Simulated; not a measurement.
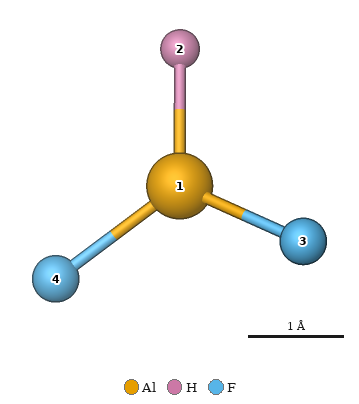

Fig. 1: The structure (ball-and-stick view, seen at a tilt; atoms are numbered from 1 in the order of the input). Sticks mark near contacts. Bond lengths as drawn: Al–F 1.64 Å and Al–H 1.56 Å.

**Run report: AlHF2, single-point calculation**

System: AlHF2.
Method: RKS BHLYP-D4/def2-TZVPP.

The geometry comes from this level: PBE0-D4/def2-TZVP.

The input:
```yaml
crystal:
  periodic: [false, false, false]
  atoms:
    - {symbol: Al, position_ang: [-1.156088, 1.019213, 0.927255]}
    - {symbol: H, position_ang: [-0.734391, 2.211223, 0.014683]}
    - {symbol: F, position_ang: [-2.152580, -0.157619, 0.372425]}
    - {symbol: F, position_ang: [-0.616346, 0.904747, 2.470429]}
basis:
  gaussian: {orbitals: def2-TZVPP}
hamiltonian: {xc: {name: BHLYP}, dispersion: d4}
```

Hardware: 8 threads of Intel Xeon, 31 GiB of memory available, shared host.

Launched with:
```bash
dft run in.yaml --threads 8 --pin off --events-out ev --progress --plain --max-ram 19148MiB
```

What the program printed:
```
Functional definition: BHLYP
  name "BHLYP"
  cite "Becke, J. Chem. Phys. 98, 1372 (1993) doi:10.1063/1.464304"
  cite "Becke, Phys. Rev. A 38, 3098 (1988) doi:10.1103/PhysRevA.38.3098"
  cite "Lee, Yang & Parr, Phys. Rev. B 37, 785 (1988) doi:10.1103/PhysRevB.37.785"
  parameter a = 0.5
  exchange = (1 - a)*b88_x + a*exact_x
  correlation = lyp_c
714 factors; their error is unknown
mean field evaluation 1: about -12048.3065 eV, gradient 4.9e1 eV
mean field evaluation 2: about -12046.3218 eV, gradient 6.5e1 eV
mean field evaluation 4: about -12051.7823 eV, gradient 1.6e-1 eV
mean field evaluation 8: about -12051.8511 eV, gradient 1.9e-2 eV
mean field -12051.85108090 eV, -442.8973581851 hartree, gradient 8.3e-5 eV, S^2 0.000000; 0 other end points of the search recorded, 0 dependent functions left out
reference -12051.85121620 eV, -442.8973631570 hartree; 16, 16 occupied and 102, 102 virtual orbitals, 714 factors
Total energy: -12051.90272199 eV, -442.8992559599 hartree
```

Results in brief:

| quantity | value |
| --- | --- |
| outcome | converged |
| total energy | −12051.9027 eV |
| mean-field energy | −12051.8512 eV |
| dispersion energy | −0.0515 eV |
| SCF solution under orbital rotations | stable |
| peak memory | 0.51 GiB |

The BHLYP-D4/def2-TZVPP run behind this (4 atoms in its input) took 0.3 s of wall time on 8 threads of Intel Xeon 6975P-C. The machine was shared, so the time is rough. The program was a development build.
